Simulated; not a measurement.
# CdS (Greenockite): G0W0 against the exchange fraction of its start

Aim: G0W0 for CdS (Greenockite) as the exact-exchange fraction of the start is raised.

Main program and level: unnamed code; G0W0 on a series of starts, plane waves, PAW.

**The experiments to reproduce.**

- Gap 2.44 eV: direct optical gap from Tauc plot of (alpha h nu)^2; UV-Vis diffuse reflectance, Tauc plot; powder (hydrothermally grown snowflake-like CdS powder, without cocatalyst) (“Electric double layer-mediated polarization field for optimizing photogenerated carrier dynamics and thermodynamics”, 2023, pmc:10275871).

- Gap 2.5963 ± 0.0002 eV: B gap, Gamma7c-Gamma7v, natural isotopic composition; exciton reflectance; bulk crystal (natural CdS) (quoted in “Isotope dependence of band-gap energy”, 2008, arxiv:0807.2152).

- Gap 2.5809 ± 0.0002 eV: A gap, Gamma7c-Gamma9v, natural isotopic composition; exciton reflectance; bulk crystal (natural CdS) (quoted in “Isotope dependence of band-gap energy”, 2008, arxiv:0807.2152).

### 1. Starting point

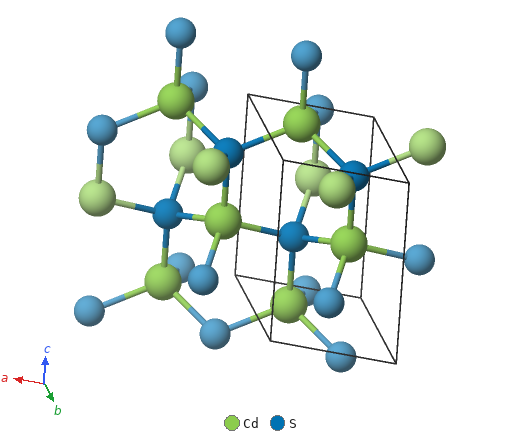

The cell as given, from a free direction (cadmium green, sulfur blue). 2×1×1 cells are drawn. Some periodic images of atoms are drawn too.

The cell and positions come from the Crystallography Open Database and are kept as given unless a step says otherwise.

### 2. Start PBE

Now the one-shot GW correction: screening in the RPA, then the self-energy of the levels asked for. This step takes PAW set soft_1 files.

This step: G0W0 on PBE, plane waves, PAW; PAW set soft_1.

Contents of input.yaml:

```yaml
crystal:
  lattice:
    - [4.137, 0.0, 0.0]
    - [-2.0685, 3.5827470955, 0.0]
    - [0.0, 0.0, 6.7144]
  atoms:
    - { symbol: Cd, position: [0.6666666667, 0.3333333333, 0.0] }
    - { symbol: Cd, position: [0.3333333333, 0.6666666667, 0.5] }
    - { symbol: S, position: [0.6666666667, 0.3333333333, 0.375] }
    - { symbol: S, position: [0.3333333333, 0.6666666667, 0.875] }
kpoints:
  mp_grid: { grid: [6, 6, 4] }
hamiltonian:
  xc: pbe
  pseudopotentials: { kind: paw, paw: { folder: soft_1 } }
scf:
  occupations: { method: fixed }
gw:
  n_empty_bands: 415
  ecut_chi: 150.0
  qp_bands: [v2, c2]
  qp_kpoints: band_edges
  screening: { model: contour_deformation }
```

Command:

```sh
> dft run input.yaml --threads 3 --pin off --max-ram 92160MiB --backend cuda --events-out ev --progress --plain --runs-dir out --devices 1 --max-vram 13GiB
```

Numbers of over 12 decimals in the logs are rounded to 6 here.

Output:

```text
GPUs: using 1 of 1 available (devices: 1).
Engine: dft, x86_64-unknown-linux-gnu
Pseudopotentials: kind: paw
Pseudopotential: Cd, paw, valence charge 20, recommended cutoff 420 eV (normal), soft_1/Cd.paw
Pseudopotential: S, paw, valence charge 6, recommended cutoff 420 eV (normal), soft_1/S.paw
Functional definition: PBE
  parameter kappa = 0.804
  parameter beta = 0.066725
  exchange = pbe_x(kappa = kappa, mu = beta*pi^2/3)
  correlation = pbe_c(beta = beta)
device memory: the entry about to start is reckoned to put 1.0 GiB on a device that reports 44.0 GiB free (of which the cap on the GPU budget leaves the run 13.0 GiB)
GPU FFT provider: cuFFT
GPU libraries: cuBLAS 13.8.2, cuFFT 12.4.0, cuSOLVER 12.3.4
Crystal: 4 atoms, lattice volume = 99.520 Å³
Basis set: ecut = 420 eV, 1943 PW (Γ)
Bands: 32, of which v1, the nominal top of the filled ones, is band 26 counted from 1 (25 counted from 0)
Symmetry: 12 space group operations
Space group: P63mc (ITA 186), of the structure as read, at distance tolerance 4.6e-5 Å
k-points: 21 of 144 (time reversal used)
Non-local potential: Cd, projectors of the file, l = 0: 3, l = 1: 2, l = 2: 2, l = 3: 1
Non-local potential: S, projectors of the file, l = 0: 2, l = 1: 2, l = 2: 1
PAW form: soft (Blöchl's): semilocal exchange-correlation on the pseudo side does not see the compensation charge
PAW one-centre angular grid: Cd, 590 points (default); XC on 64 Gauss nodes
PAW one-centre angular grid: S, 110 points (default); XC on 64 Gauss nodes
Initial density: superposition of atomic densities (chi_scale 0.1, normalization cell, long waves kept (reshape's long-wave potential 0.00 eV rms))
Initial wavefunctions: pseudopotential atomic-orbital guess
GPU buffer pool allocated for 40500 grid points (all kernels)
GPU transforms: local potential and band sums: pruned to the plane-wave sphere, on 27×27×45
Functional: x = pbe(κ = 0.804, μ = 0.219515), c = pbe(β = 0.066725)
SCF iter   1: F=—  HF=-18315.916727 eV  |F-HF|=—  |Δ(HF+E_count)|=         —  Δρ=2.85e-2  dr2=7.10e-1  ethr=3.10e-3  ⟨swp⟩=4.9  Hψ=2383  notcnv=0  defer=81
preconditioner: auto → Resta (q_TF=auto, 2.449 Å⁻¹)  ε∞=4.5  [insulator: Δε(μ)=1.431 eV  Ē_g=11.892 eV  n_scr=22 (ndim 8)  ℏωp=22.3 eV  f_vac=0.073  ε∞_Penn≈4.5]
SCF iter   2: F=—  HF=-18315.769024 eV  |F-HF|=—  |Δ(HF+E_count)|=   1.48e-1  Δρ=1.38e-2  dr2=1.66e-1  ethr=1.37e-3  ⟨swp⟩=2.9  Hψ=1228  notcnv=0  defer=83
SCF iter   3: F=—  HF=-18315.759622 eV  |F-HF|=—  |Δ(HF+E_count)|=   9.40e-3  Δρ=4.64e-3  dr2=2.01e-2  ethr=3.19e-4  ⟨swp⟩=2.0  Hψ=799  notcnv=0  defer=83
SCF iter   4: F=—  HF=-18315.762383 eV  |F-HF|=—  |Δ(HF+E_count)|=   2.76e-3  Δρ=1.04e-3  dr2=1.51e-3  ethr=3.87e-5  ⟨swp⟩=2.0  Hψ=1005  notcnv=0  defer=83
SCF iter   5: F=—  HF=-18315.764005 eV  |F-HF|=—  |Δ(HF+E_count)|=   1.62e-3  Δρ=4.20e-4  dr2=2.30e-4  ethr=2.90e-6  ⟨swp⟩=2.6  Hψ=1054  notcnv=0  defer=83
SCF iter   6: F=—  HF=-18315.764533 eV  |F-HF|=—  |Δ(HF+E_count)|=   5.27e-4  Δρ=7.37e-5  dr2=6.01e-6  ethr=4.43e-7  ⟨swp⟩=2.0  Hψ=1073  notcnv=0  defer=83
SCF iter   7: F=—  HF=-18315.764557 eV  |F-HF|=—  |Δ(HF+E_count)|=   2.43e-5  Δρ=1.52e-5  dr2=2.93e-7  ethr=1.16e-8  ⟨swp⟩=2.0  Hψ=1058  notcnv=0  defer=58
SCF iter   8: F=-18315.764558 eV  HF=-18315.764558 eV  |F-HF|=3.89e-8  |Δ(HF+E_count)|=   8.70e-7  Δρ=3.95e-6  dr2=2.05e-8  ethr=1.92e-10  ⟨swp⟩=10.5  Hψ=3191  notcnv=0
SCF 1 converged in 8 iterations: F = -18315.764558 eV  dr2 = 2.05e-8
[...]
device memory: the entry about to start is reckoned to put 1.1 GiB (of the 1.1 GiB reckoned in all, the device holds 0.1 GiB already) on a device that reports 44.8 GiB free (of which the cap on the GPU budget leaves the run 12.9 GiB)
NSCF: frozen V_eff on 21 k-points, pencils in batches of 32, up to order 128
[...]
device memory: the entry about to start is reckoned to put 6.1 GiB on a device that reports 44.5 GiB free (of which the cap on the GPU budget leaves the run 13.0 GiB)
NSCF: frozen V_eff on 21 k-points
G₀W₀ screening: q 1/21
[... further progress lines ...]
SCF converged after 8 iterations
Free energy (F): -18315.764558 eV
Harris-Foulkes:  -18315.764558 eV  (|F-HF|=3.89e-8)
Internal energy: -18315.764558 eV  (E = F + TS)
E sigma→0 (E₀):  -18315.764558 eV
Fermi energy:    6.866836 eV
--- Per-component energies (eV) ---
  E_band       = -1014.964341
  E_kinetic    = 1092.679230
  E_local      = -8096.675241  (includes V_loc(G=0)·N_el)
  E_nonlocal   = 309.127467
  E_hartree    = 3685.361657
  E_xc         = -491.560541
  E_vxc        = -558.337911  (∫ρ·V_xc dr)
  E_paw        = -9415.002050  (= ΣΔE_a)
  E_vpaw       = -1132.477746  (= ΣTr[D̂ρ^β])
  E_aug_tail   = 0.000705  (compensation charges beyond the density's cutoff)
  E_ewald      = -5399.695785
  E_smearing   = -0.000000  (= −TS)
  E_closure    = -0.000000  (closes the sum)
  Σ components = -18315.764558   (vs F -18315.764558, Δ=0.00e0)
--- Band table (eV; the first three rows and the last of 21) ---
  k-point 0: bands = [... 22 lower, 6.0972, 6.8233, 6.8668, 6.8668, 8.0844, 9.6683, 13.3259, 13.3259, ... 2 higher]
  k-point 1: bands = [... 22 lower, 6.2033, 6.2033, 6.7469, 6.7469, 8.9700, 9.7430, 13.1724, 13.3954, ... 2 higher]
  k-point 2: bands = [... 22 lower, 6.4683, 6.4683, 6.4683, 6.4683, 9.7279, 9.7279, 13.0505, 13.0505, ... 2 higher]
  k-point 20: bands = [... 22 lower, 4.4523, 4.4523, 5.7454, 5.7454, 11.2753, 11.2753, 12.9577, 12.9577, ... 2 higher]
--- G₀W₀: contour deformation, 7 samples at zero and on the imaginary axis and 2 off it, 144 q-points, 415 empty bands' worth ---
  eigenvalues of the whole cell's RPA ε∞ on this k-mesh (on a slab, of 1 + 4πα/V) = 6.2485, 6.3219, 6.3219; static W/v taken at q = 0 is 0.158697
  bands read: the sum over 441 bands ends inside a degenerate multiplet in 8 slots, whose members it reads at an even weight; the widest, k=0: bands 441 to 442 (counted from 1) at 1/2 each
  gw.qp_kpoints: band_edges: 13 of 21 stored k-points solved, in 1 pass; an edge of the gap read off the rows below is read off those points alone
    valence top: of the k-points left out ik 12 came nearest to being solved in a further pass, in band 26 (counted from 1, as in the quasiparticle table): it holds the edge there only if its correction is more favourable than any solved in that band by at least 0.621 eV; those differ by 0.097 eV
    conduction bottom: of the k-points left out ik 12 came nearest to being solved in a further pass, in band 27 (counted from 1, as in the quasiparticle table): it holds the edge there only if its correction is more favourable than any solved in that band by at least 2.200 eV; those differ by 0.257 eV
    ik  band        ε_KS         Σx   Σc(E_QP)       V_xc       Z   E_QP_lin       E_QP  E_QP is
     0    25      6.8668   -20.8676     2.0605   -18.0768  0.7507     6.1192     6.1366  root
     0    26      6.8668   -20.8676     2.0605   -18.0768  0.7507     6.1192     6.1366  root
     0    27      8.0844    -8.7696    -3.5895   -12.4571  0.7940     8.1825     8.1823  root
     0    28      9.6683    -8.1843    -3.9993   -12.4441  0.7897     9.9303     9.9288  root
     1    25      6.7469   -20.6985     2.0996   -17.8563  0.7499     5.9858     6.0042  root
     1    26      6.7469   -20.6985     2.0996   -17.8563  0.7499     5.9858     6.0042  root
     1    27      8.9700    -9.8438    -3.4710   -13.4308  0.7831     9.0862     9.0859  root
     1    28      9.7430    -8.1668    -4.0168   -12.4397  0.7882    10.0005     9.9991  root
     2    25      6.4683   -20.3129     2.1815   -17.3625  0.7480     5.6786     5.6993  root
     2    26      6.4683   -20.3129     2.1815   -17.3625  0.7480     5.6786     5.6993  root
     2    27      9.7279    -8.6981    -3.9398   -12.8604  0.7828     9.9514     9.9504  root
     2    28      9.7279    -8.6981    -3.9398   -12.8604  0.7828     9.9514     9.9504  root
     3    25      6.6191   -20.3983     2.0958   -17.5498  0.7498     5.8472     5.8663  root
     3    26      6.6826   -20.6154     2.1205   -17.7451  0.7494     5.9138     5.9328  root
[...]
11    28     10.3524    -7.6772    -3.9319   -11.8157  0.7903    10.5600    10.5590  root
    20    25      5.7454   -19.2186     2.3624   -16.0364  0.7411     4.8990     4.9257  root
    20    26      5.7454   -19.2186     2.3624   -16.0364  0.7411     4.8990     4.9257  root
    20    27     11.2753    -8.3722    -4.2983   -13.0252  0.7788    11.6334    11.6300  root
    20    28     11.2753    -8.3722    -4.2983   -13.0252  0.7788    11.6334    11.6300  root
```

Elapsed: 53 s, on 1 × NVIDIA H100 80GB HBM3 (shared by 6 runs) with 3 threads of AMD EPYC 7R13 (Zen 3), shared host; peak memory 2.1 GiB; 80 s of CPU time.

In the SCF lines HF is the Harris–Foulkes energy and dr2 the Hartree energy of the density residual, in eV; the loop may stop once dr2 is under the threshold and the program's other checks hold. Hψ counts applications of the Hamiltonian.

This step gave:

- bands summed: 441
- RPA ε∞ on this mesh (eigenvalues): 6.249, 6.322, 6.322
- plane waves in the screening matrix: 391
- q-points in the mesh: 144
- G0W0 gap on the mesh: 2.046 eV
- k of the valence top: 0, 0, 0
- k of the conduction bottom: 0, 0, 0
- starting gap on the mesh: 1.218 eV
- Z at the valence top: 0.7507
- Z at the conduction bottom: 0.7940
- least direct G0W0 gap on the computed points: 2.046 eV

The gap on the mesh goes from 1.22 eV to 2.05 eV, a correction of +0.83 eV. Between the two edge states, bare exchange in place of the xc potential would open the gap by 6.48 eV, and correlation takes back 5.65 eV.

### 3. Start PBE with 5 % screened exact exchange

The share of exact exchange in the start is moved, to follow start and result together. These starts are built on PBE, whatever the semilocal base run was.

This step: G0W0 on PBE, screened, (fraction 0.05, omega 0.2078 1/A), plane waves, PAW; PAW set soft_1.

input.yaml: that of step 2 with these lines changed.

```diff
@@ -13,3 +13,6 @@
 hamiltonian:
-  xc: pbe
+  xc:
+    exchange: pbe
+    correlation: pbe
+    exx: { coeff: 0.05, omega: 0.2078 }
   pseudopotentials: { kind: paw, paw: { folder: soft_1 } }
```

Output:

```text
GPUs: using 1 of 1 available (devices: 1).
[...]
davidson cushion auto → on  (no smearing: the cushion is to keep the highest requested band from converging to the state above it; pin scf.eigensolver.cushion to override)
[...]
GPU FFT provider: cuFFT
GPU libraries: cuBLAS 13.8.2, cuFFT 12.4.0, cuSOLVER 12.3.4
Crystal: 4 atoms, lattice volume = 99.520 Å³
Basis set: ecut = 420 eV, 1943 PW (Γ)
Bands: 32, of which v1, the nominal top of the filled ones, is band 26 counted from 1 (25 counted from 0)
Symmetry: 12 space group operations
[...]
k-points: 21 of 144 (time reversal used)
[...]
GPU buffer pool allocated for 40500 grid points (all kernels)
[...]
SCF iter   1: F=—  HF=-18315.840752 eV  |F-HF|=—  |Δ(HF+E_count)|=         —  Δρ=2.81e-2  dr2=7.13e-1  ethr=1.00e-1  ⟨swp⟩=7.0  Hψ=2102  notcnv=0
[...]
0    25      6.7418   -20.8186     2.0053   -18.1408  0.7601     6.0591     6.0693  root
     0    26      6.7418   -20.8186     2.0053   -18.1408  0.7601     6.0591     6.0693  root
     0    27      8.1544    -8.6510    -3.5878   -12.3220  0.8025     8.2377     8.2376  root
     0    28      9.7535    -8.0969    -3.9667   -12.3005  0.7984     9.9914     9.9904  root
     1    25      6.6200   -20.6515     2.0415   -17.9256  0.7593     5.9248     5.9357  root
     1    26      6.6200   -20.6515     2.0415   -17.9256  0.7593     5.9248     5.9357  root
     1    27      9.0317    -9.6391    -3.4909   -13.2389  0.7924     9.1409     9.1406  root
     1    28      9.8292    -8.0777    -3.9841   -12.2935  0.7970    10.0617    10.0608  root
[...]
20    25      5.6033   -19.1871     2.2874   -16.1417  0.7508     4.8297     4.8452  root
    20    26      5.6033   -19.1871     2.2874   -16.1417  0.7508     4.8297     4.8452  root
    20    27     11.3754    -8.2568    -4.2428   -12.8202  0.7882    11.6981    11.6961  root
    20    28     11.3754    -8.2568    -4.2428   -12.8202  0.7882    11.6981    11.6961  root
[key lines of the parts left out:]
Free energy (F): -18317.494586 eV
Fermi energy:    6.741760 eV
```

It took 87 s on 1 × NVIDIA H100 80GB HBM3 (shared by 6 runs) with 3 threads; peak memory 2.5 GiB; 99 s of CPU time.

Numbers from this step:

```
bands summed                                 : 441
RPA ε∞ on this mesh (eigenvalues)            : 5.718, 5.759, 5.759
plane waves in the screening matrix          : 391
q-points in the mesh                         : 144
G0W0 gap on the mesh                         : 2.168 eV
k of the valence top                         : 0, 0, 0
k of the conduction bottom                   : 0, 0, 0
starting gap on the mesh                     : 1.413 eV
Z at the valence top                         : 0.7601
Z at the conduction bottom                   : 0.8025
least direct G0W0 gap on the computed points : 2.168 eV
```

Against the run with 6×6×4 mesh, 415 empty bands, screening to 150 eV, PAW set soft_1 files on PBE, the gap moves by +0.12 eV, while the start moved by +0.20 eV.

### 4. Start PBE with 10 % screened exact exchange

This step: G0W0 on PBE, screened, (fraction 0.1, omega 0.2078 1/A), plane waves, PAW; PAW set soft_1.

input.yaml: that of step 3 with these lines changed.

```diff
@@ -16,3 +16,3 @@
     correlation: pbe
-    exx: { coeff: 0.05, omega: 0.2078 }
+    exx: { coeff: 0.1, omega: 0.2078 }
   pseudopotentials: { kind: paw, paw: { folder: soft_1 } }
```

Output:

```text
GPUs: using 1 of 1 available (devices: 1).
[...]
GPU FFT provider: cuFFT
GPU libraries: cuBLAS 13.8.2, cuFFT 12.4.0, cuSOLVER 12.3.4
Crystal: 4 atoms, lattice volume = 99.520 Å³
Basis set: ecut = 420 eV, 1943 PW (Γ)
Bands: 32, of which v1, the nominal top of the filled ones, is band 26 counted from 1 (25 counted from 0)
Symmetry: 12 space group operations
[...]
k-points: 21 of 144 (time reversal used)
[...]
1    27      9.0971    -9.4457    -3.5052   -13.0475  0.8004     9.1938     9.1936  root
     1    28      9.9173    -7.9901    -3.9520   -12.1458  0.8045    10.1216    10.1210  root
[...]
20    25      5.4597   -19.1580     2.2216   -16.2509  0.7594     4.7642     4.7742  root
    20    26      5.4597   -19.1580     2.2216   -16.2509  0.7594     4.7642     4.7742  root
    20    27     11.4762    -8.1433    -4.1896   -12.6163  0.7964    11.7609    11.7596  root
    20    28     11.4762    -8.1433    -4.1896   -12.6163  0.7964    11.7609    11.7596  root
[key lines of the parts left out:]
Free energy (F): -18319.235797 eV
Fermi energy:    6.614551 eV
```

The job ended after 73 s (1 × NVIDIA H100 80GB HBM3 (shared by 6 runs) with 3 threads; peak memory 2.5 GiB; 83 s of CPU time).

This step gave:

* bands summed: 441
* RPA ε∞ on this mesh (eigenvalues): 5.313, 5.333, 5.333
* plane waves in the screening matrix: 391
* G0W0 gap on the mesh: 2.284 eV
* k of the valence top: 0, 0, 0
* k of the conduction bottom: 0, 0, 0
* starting gap on the mesh: 1.613 eV
* least direct G0W0 gap on the computed points: 2.284 eV

Against the run with 6×6×4 mesh, 415 empty bands, screening to 150 eV, PAW set soft_1 files on PBE with 5 % screened exact exchange, the gap moves by +0.12 eV, while the start moved by +0.20 eV.

### 5. Start PBE with 30 % screened exact exchange

This step: G0W0 on PBE, screened, (fraction 0.3, omega 0.2078 1/A), plane waves, PAW; PAW set soft_1.

input.yaml: that of step 4 with these lines changed.

```diff
@@ -16,3 +16,3 @@
     correlation: pbe
-    exx: { coeff: 0.1, omega: 0.2078 }
+    exx: { coeff: 0.3, omega: 0.2078 }
   pseudopotentials: { kind: paw, paw: { folder: soft_1 } }
```

Output:

```text
GPUs: using 1 of 1 available (devices: 1).
[...]
GPU FFT provider: cuFFT
GPU libraries: cuBLAS 13.8.2, cuFFT 12.4.0, cuSOLVER 12.3.4
Crystal: 4 atoms, lattice volume = 99.520 Å³
Basis set: ecut = 420 eV, 1943 PW (Γ)
Bands: 32, of which v1, the nominal top of the filled ones, is band 26 counted from 1 (25 counted from 0)
Symmetry: 12 space group operations
[...]
k-points: 21 of 144 (time reversal used)
[...]
1    27      9.3877    -8.7658    -3.5154   -12.2890  0.8253     9.3954     9.3954  root
     1    28     10.2852    -7.6531    -3.8223   -11.5444  0.8281    10.3543    10.3542  root
[...]
20    25      4.8713   -19.0614     1.9966   -16.7229  0.7873     4.5280     4.5295  root
    20    26      4.8713   -19.0614     1.9966   -16.7229  0.7873     4.5280     4.5295  root
    20    27     11.8830    -7.7073    -3.9896   -11.8144  0.8225    12.0007    12.0005  root
    20    28     11.8830    -7.7073    -3.9896   -11.8144  0.8225    12.0007    12.0005  root
[key lines of the parts left out:]
Free energy (F): -18326.307729 eV
Fermi energy:    6.085674 eV
```

It took 88 s on 1 × NVIDIA H100 80GB HBM3 (shared by 6 runs) with 3 threads; peak memory 2.5 GiB; 96 s of CPU time.

This step gave:

| Item | Value |
| --- | --- |
| bands summed | 441 |
| RPA ε∞ on this mesh (eigenvalues) | 4.266, 4.266, 4.283 |
| plane waves in the screening matrix | 391 |
| G0W0 gap on the mesh | 2.716 eV |
| k of the valence top | 0, 0, 0 |
| k of the conduction bottom | 0, 0, 0 |
| starting gap on the mesh | 2.460 eV |
| least direct G0W0 gap on the computed points | 2.716 eV |

Against the run with 6×6×4 mesh, 415 empty bands, screening to 150 eV, PAW set soft_1 files on PBE with 10 % screened exact exchange, the gap moves by +0.43 eV, while the start moved by +0.85 eV.

[end of part 1 of 2]

[Paths, hosts, dates, memory and timing lines, banners, echoed tables and standing remarks are left out of the program output.]

[Logs are printed without paths, hosts, clocks, repeated set-up lines and the standing remarks that a program may print on its own settings, such as how far it seeks lower states.]

[Runs of the session that timed out or met a known fault of the program may be left out.]

[Cells called generated may have been cut or substituted from an entry of the Crystallography Open Database or the Materials Project.]

[Hosts, paths, dates, database ids (printed as entryN), source tags and the programs' standing remarks are cut or masked in the printed files.]
